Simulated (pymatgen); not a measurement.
# Mn₂N seen with X-rays and with neutrons

Mn₂N in the orthorhombic space group Pbcn, with a = 4.391 Å, b = 5.623 Å and c = 4.872 Å (computed by DFT). Both patterns were computed from this one structure by kinematic theory, for X-rays of 0.2948 Å and neutrons of 1.494 Å (nuclear scattering alone). The axis Q = 4π sin θ/λ doesn’t depend on the wavelength, so lines of the same planes stand at the same place.

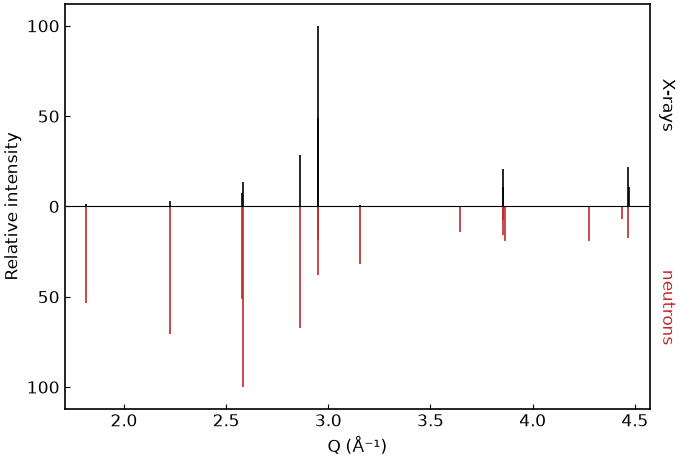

In the range that both cover, (121) (d = 2.130 Å) is the strongest line with X-rays and (021) (d = 2.435 Å) with neutrons. (021) goes from 14 % with X-rays to 100 % with neutrons. (121) goes from 100 % with X-rays to 38 % with neutrons. X-rays scatter from electrons, so Mn with 25 of them outweighs N with 7, and the atoms' scattering falls off towards high Q. Neutrons scatter from nuclei, without such a fall-off, and with scattering lengths that have nothing to do with the number of electrons: −3.7 fm for Mn and 9.4 fm for N. The negative sign of Mn means a phase opposite to that of the other nuclei. The X-ray pattern was computed with the atoms at rest, the neutron pattern with B factors of 0.9 to 1.1 Å². Both patterns are scaled to their strongest line in the range shown; lines under about 0.5 % are missing. The structure is taken as given: this run doesn't tell whether it is the form that the compound takes at room conditions.

Run times and hardware (pymatgen, Mn2N), all on 1 thread of AMD EPYC 7R43 (Zen 3), shared host:

| run | wall time |
| --- | --- |
| X-ray powder pattern | 5.4 s |
| neutron powder pattern | 5.6 s |
